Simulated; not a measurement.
# KI: vibrational heat capacity

KI in the cubic space group Fm3̄m; a = 7.182 Å. The phonons behind the curve were computed with PBE by density-functional perturbation theory on 4 × 4 × 4 wavevectors (a plane-wave cutoff of 420 eV and 8 × 8 × 8 k-points), at the computed lattice constants.

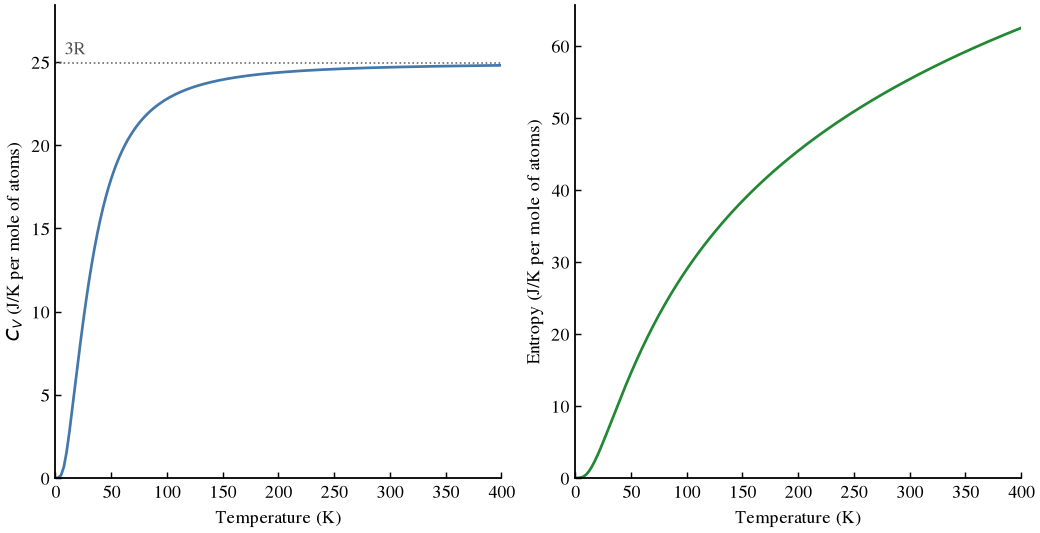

At 300 K the heat capacity is 24.7 J/K per mole of atoms, 99 % of the classical 3R = 24.9. Half of 3R is reached at 32 K and 90 % at 92 K. The highest phonon frequency is 127 cm⁻¹, which corresponds to 183 K: far below that temperature the stiffest modes are hardly excited. The vibrational entropy at 300 K is 55.3 J/K per mole of atoms. All of this is harmonic, at constant volume.

Run time: 5 min on 4 threads of Arm Neoverse N1, shared host (DFPT phonons, PBE, KI, 2 atoms, k-mesh 8×8×8, cutoff 420 eV, q-mesh 4×4×4).
